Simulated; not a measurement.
# The self-interstitial Cd_i (6-fold void) in CdS (P6_3mc) at charge +2, part 2 of 2

Wanted: the geometry of Cd_i (6-fold void) at charge +2 in CdS (P6_3mc), and the states that it brings. We take a cell of 72 host atoms with 1 Cd put in.

Plane-wave PAW DFT, r2SCAN; relaxation and single points of a defect supercell at fixed charge in a uniform background.

So far: The structure; Geometry, r2SCAN.

## Step 3: Single point

Level of this step: plane-wave PAW DFT, r2SCAN; single point of a charged defect supercell on the structure relaxed with r2SCAN; PAW set soft_1.

Defect states can disperse in a cell of this size, so the energy is taken again at a 2×2×2 shifted mesh, on the relaxed structure. This run also reports how far each state near the gap is spread.

The sampling is now a 2×2×2 shifted mesh.

Contents of qp2.point/input.yaml:

```yaml
crystal:
  checkpoint: "../qp2.relax.run"
  host: checkpoint
total_charge: 2
basis:
  ecutwfc: 500
  xc_grid: 2
hamiltonian:
  xc: r2scan
  pseudopotentials: { kind: paw, paw: { folder: soft_1 } }
kpoints:
  mp_grid: { grid: [2, 2, 2], shift: [0.5, 0.5, 0.5] }
scf:
  occupations: { method: fermi_dirac, width: 0.01 }
  max_iter: 80
output:
  forces: true
  eigenvalues: true
  charged_corrections:
    epsilon: [6.29, 6.29, 6.38]
    static_epsilon: [9.82, 9.82, 10.49]
    defect_position: [0.666667, 0.666667, 0.09425]
  eigenstates: { localisation: true }
  populations: true
  band_densities: [{ bands: [v1, v1] }, { bands: [c1, c1] }]
  write_density: true
  write_potential: true
  volumetric_format: npy
checkpoint:
  read: "../qp2.relax.run"
  write: "../qp2.point.run"
  compress: false
  write_wavefunctions: false
  write_every: 100000
```

Started as:

```sh
dft run input.yaml --threads 6 --pin off --max-ram 37683MiB --backend cuda --events-out ev --progress --plain --runs-dir out
```

Numbers of over 12 decimals in the logs are rounded to 6 here.

The program printed:

```text
[...]
crystal.checkpoint: the structure is that of <dir>, a `relax` run, at its step 7: its result, under r2scan at a charge of 2 e; 73 atoms read, 0 with a starting moment; crystal.structure_sha256 for this input is
[...]
GPU FFT provider: cuFFT
GPU libraries: cuBLAS 13.8.2, cuFFT 12.4.0, cuSOLVER 12.3.4
Crystal: 73 atoms, lattice volume = 1829.072 Å³
Basis set: ecut = 500 eV, 46549 PW (Γ), exchange–correlation on 192×192×200 points (8 copies of the dense FFT grid, shifted against one another)
Bands: 573, of which v1, the nominal top of the filled ones, is band 477 counted from 1 (476 counted from 0)
Symmetry: 1 space group operations
[...]
k-points: 4 of 8 (time reversal used)
[...]
Stability of the state it starts from, as read at its close in the unpolarized treatment: not read negative (Ritz values of 1 − χ₀K, real part plus size of imaginary part, from 0.92 to 1.2, by its mixing steps under no symmetry)
[...]
GPU buffer pool allocated for 921600 grid points (all kernels)
[...]
SCF iter   7: F=-338606.996705 eV  HF=-338606.996705 eV  |F-HF|=4.42e-9  |Δ(HF+E_count)|=   3.17e-8  Δρ=5.63e-7  dr2=8.52e-9  dr2_τ=4.52e-10  ethr=1.05e-11  ⟨swp⟩=15.2  Hψ=22366  notcnv=0
SCF 1 converged in 7 iterations: F = -338606.996705 eV  dr2 = 8.52e-9
[...]
SCF converged after 7 iterations
Free energy (F): -338606.996705 eV
[...]
Internal energy: -338606.996705 eV  (E = F + TS)
E sigma→0 (E₀):  -338606.996705 eV
Fermi energy:    7.463650 eV
[...]
--- Forces (eV/Å), atoms counted from 1 ---
  atom   1  Cd    -0.01449225     0.00704130     0.01020054
  atom   2  Cd     0.01770206    -0.00851840     0.01673173
  [... 31 atoms left out ...]
  atom  34  Cd     0.01695289    -0.01509921     0.01684379
  [... 1 atom left out ...]
  atom  36  S      0.01315576     0.00193513    -0.01466371
  [... 2 atoms left out ...]
  atom  39  S     -0.00880079     0.00987266    -0.01766948
  [... 7 atoms left out ...]
  atom  47  S      0.00268191    -0.00240810    -0.00518617
  [... 10 atoms left out ...]
  atom  58  Cd     0.01267694    -0.01036471     0.00554938
  [... 1 atom left out ...]
  atom  60  S     -0.00686162     0.00761356    -0.03001276
  [... 5 atoms left out ...]
  atom  66  Cd     0.02046912    -0.00497445     0.01749994
  [... 1 atom left out ...]
  atom  68  S      0.00579008    -0.02169695    -0.01244536
  [... 2 atoms left out ...]
  atom  71  S     -0.00778573     0.00786930    -0.01742081
  [... 1 atom left out ...]
  atom  73  Cd     0.00491003     0.00373760    -0.00113838
  max |Σ_I F_I| component: 5.46e-3 eV/Å
[...]
F Makov-Payne    = n/a  (the rows are of the electrons' constant alone; dft place-levels tells what screens the charge)
[...]
--- Band table (eV) ---
[...]
[... further k-points left out ...]
--- Löwdin populations: 73 sites ---
  site symbol       q [e]
     0     Cd     18.6946
     1     Cd     18.6918
  [... 31 atoms left out ...]
    33     Cd     18.7175
  [... 1 atom left out ...]
    35      S      7.1136
  [... 2 atoms left out ...]
    38      S      7.1044
  [... 7 atoms left out ...]
    46      S      7.1038
  [... 10 atoms left out ...]
    57     Cd     18.7178
  [... 1 atom left out ...]
    59      S      7.1133
  [... 5 atoms left out ...]
    65     Cd     18.7174
  [... 1 atom left out ...]
    67      S      7.1136
  [... 2 atoms left out ...]
    70      S      7.1043
  [... 1 atom left out ...]
    72     Cd     18.7368
  spilling = 0.006940 (of n_electrons = 954.000000)
--- Band densities, each state counted as filled ---
  window                                       electrons  max residual (eV)  cut levels
  bands: [v1, v1]                               2.000000             2.3e-9           0
  bands: [c1, c1]                               2.000000             1.8e-4           0
```

Run time: 21 s. Hardware: 1 × NVIDIA H100 80GB HBM3 with 6 threads of AMD EPYC 7R13 (Zen 3), shared host; peak memory 4.4 GiB.

Under r2SCAN at a 2×2×2 shifted mesh the largest force component on this structure is 0.03 eV/Å.

States next to the filling edge at the first k-point, on the run's own zero (eigenstates.tsv). The participation number counts the atoms that a state is spread over, of 73; bands count from 0.

| spin | band | energy (eV) | occupation | participation | largest share on | share |
| --- | --- | --- | --- | --- | --- | --- |
| both | 471 | 6.067 | 2.00 | 47.1 | S4 | 0.04 |
| both | 472 | 6.122 | 2.00 | 41.6 | S64 | 0.05 |
| both | 473 | 6.139 | 2.00 | 41.7 | S56 | 0.05 |
| both | 474 | 6.155 | 2.00 | 43.0 | S48 | 0.04 |
| both | 475 | 6.288 | 2.00 | 44.0 | S7 | 0.04 |
| both | 476 | 6.348 | 2.00 | 39.1 | S8 | 0.05 |
| both | 477 | 8.761 | 0.00 | 11.3 | Cd73 | 0.26 |
| both | 478 | 9.337 | 0.00 | 53.8 | Cd73 | 0.07 |
| both | 479 | 9.724 | 0.00 | 50.2 | Cd66 | 0.04 |
| both | 480 | 9.796 | 0.00 | 55.8 | Cd58 | 0.06 |
| both | 481 | 9.994 | 0.00 | 57.8 | Cd34 | 0.04 |

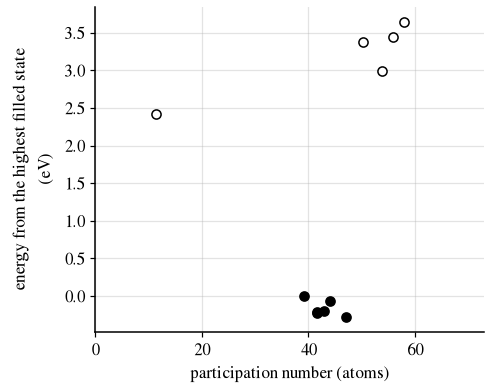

States next to the filling edge at the first k-point: energy against spread. Filled marks are occupied, open marks empty.

Under r2SCAN at the first k-point of a 2×2×2 shifted mesh, the highest filled state is spread over 39 of 73 atoms, and the lowest empty one, 2.41 eV above it, is spread over 11 of 73 atoms.

Valence electrons by atom (Löwdin), nearest atoms first, with the excess over far atoms of the same element, which can also hold differences between inequivalent host sites (the log counts sites from 0):

| atom | distance from the centre (Å) | electrons | excess |
| --- | --- | --- | --- |
| Cd73 | 0.06 | 18.737 | 0.043 |
| S68 | 2.62 | 7.114 | 0.017 |
| S36 | 2.62 | 7.114 | 0.017 |
| S60 | 2.64 | 7.113 | 0.016 |
| Cd58 | 3.01 | 18.718 | 0.024 |
| Cd66 | 3.02 | 18.717 | 0.024 |
| Cd34 | 3.02 | 18.718 | 0.024 |
| S71 | 3.08 | 7.104 | 0.007 |

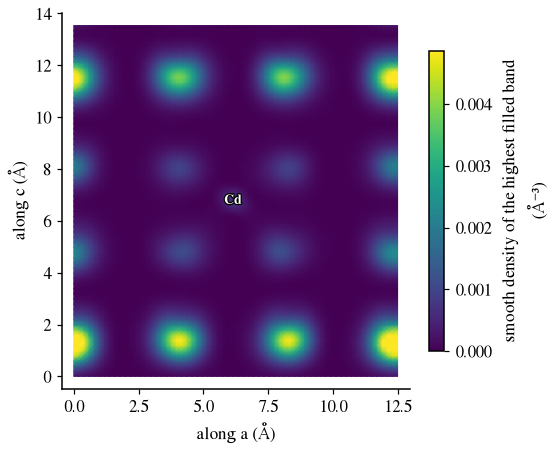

Smooth density of the highest filled band in the ac plane at fractional y = 0.667, through the centre, with atoms of Cd within 0.45 Å of it.

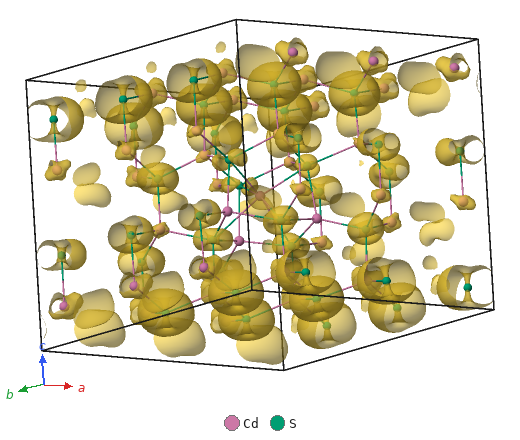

Surface of smooth density of the highest filled band = 0.0025 Å⁻³, which holds about 70 % of the integral of its size. Bonds to atoms that aren't drawn are left out.

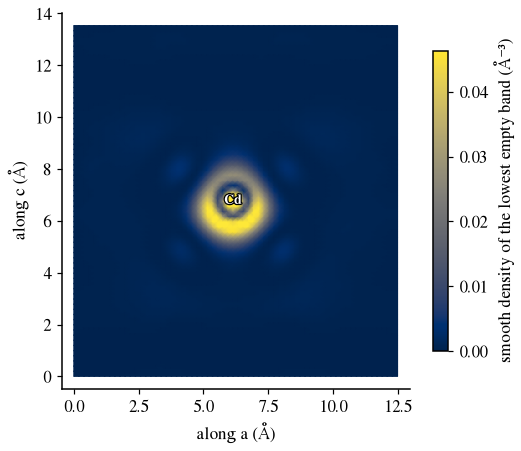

Smooth density of the lowest empty band in the ac plane at fractional y = 0.667, through the centre, with atoms of Cd within 0.45 Å of it.

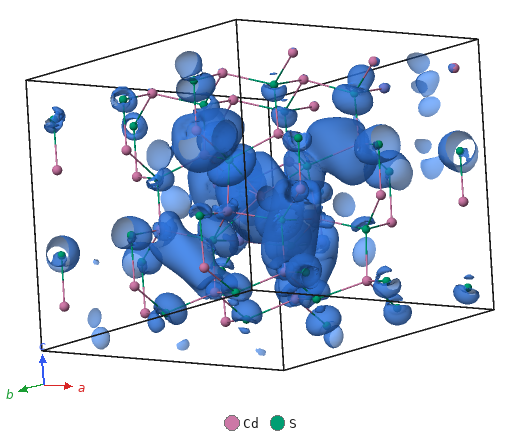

Surface of smooth density of the lowest empty band = 0.0017 Å⁻³, which holds about 70 % of the integral of its size. Bonds to atoms that aren't drawn are left out.

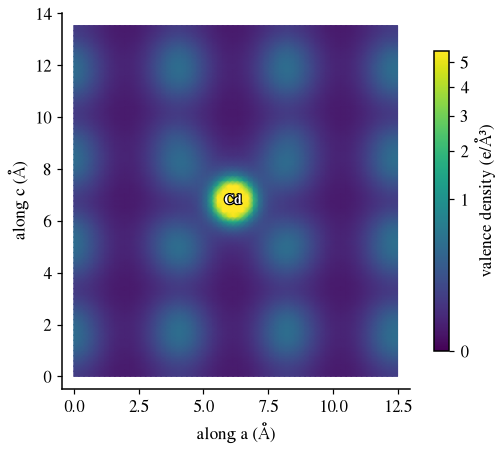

Valence density in the ac plane at fractional y = 0.667, through the centre, with atoms of Cd within 0.45 Å of it. It is the smooth field of the valence electrons, not physical close to the nuclei. The colour scale is stretched toward low values.

From the caveats of place-levels on the r2SCAN run of this state at a 2×2×2 shifted mesh, each cut to its opening words:

- charge +2: it parts from the run at its places by a charge that spreads by about 2.8 Å along one vector (1.9 Å or more is wide), by its potential at epsilon [6.29, 6.29, [...]
- charge +2: its displacements don't fall off away from the defect: farther atoms stand 0.049 Å off the host's places

## Step 4: Results

```
charge                                                                 : +2
total moment                                                           : none, the run has no spin polarisation
energy gained in the first finished relaxation of this state as set up : 1.91 eV, from the start as set up
largest displacement from the places given at the start                : 0.30 Å
neighbours of Cd73                                                     : S 2.65, S 2.65, S 2.66, Cd 2.98, Cd 3.00, Cd 3.00, S 3.04, S 3.04 Å
highest filled state at the first k-point                              : spread over 39 of 73 atoms
lowest empty state at the first k-point                                : 2.41 eV above it, spread over 11 of 73 atoms
```

At charge +2 the cell relaxes by 1.91 eV from its start (a figure that depends in part on that start) in its first finished relaxation; after the last one (r2SCAN) atoms stand up to 0.30 Å from the places given at the start; at the first k-point the highest filled state is spread over 39 of 73 atoms and the lowest empty one lies 2.41 eV above it. place-levels (r2SCAN) holds charge +2 at 0 μB, and puts (+2/+1) at 1.46 eV above the valence top, with a gap of 1.63 eV. The energy fell by 1.909 eV from the randomly displaced start; against the sites as typed, Cd66 ends farthest off, by 0.30 Å, once the mean shift is taken out. Against a neutral run at the same places, place-levels reads the difference in charge as wide (2.84 Å where it is widest against the cell, wide from 1.87 Å); the carrier so read can be that of either run. Limits: r2SCAN makes the gap too small and tends to spread out bound carriers; spin–orbit coupling, which can matter with heavy atoms, is left out.

[Logs are printed without paths, hosts, clocks, repeated set-up lines and the standing remarks that a program may print on its own settings, such as how far it seeks lower states.]

[Hosts, paths, dates, database ids (printed as entryN), source tags and the programs' standing remarks are cut or masked in the printed files.]

[A defect's name tells the site on which it was built; relaxed atoms can leave that site.]

[For some hosts the program warned that the k-mesh of the response run may be too coarse for force constants and the static dielectric constant; such warnings are not shown here.]
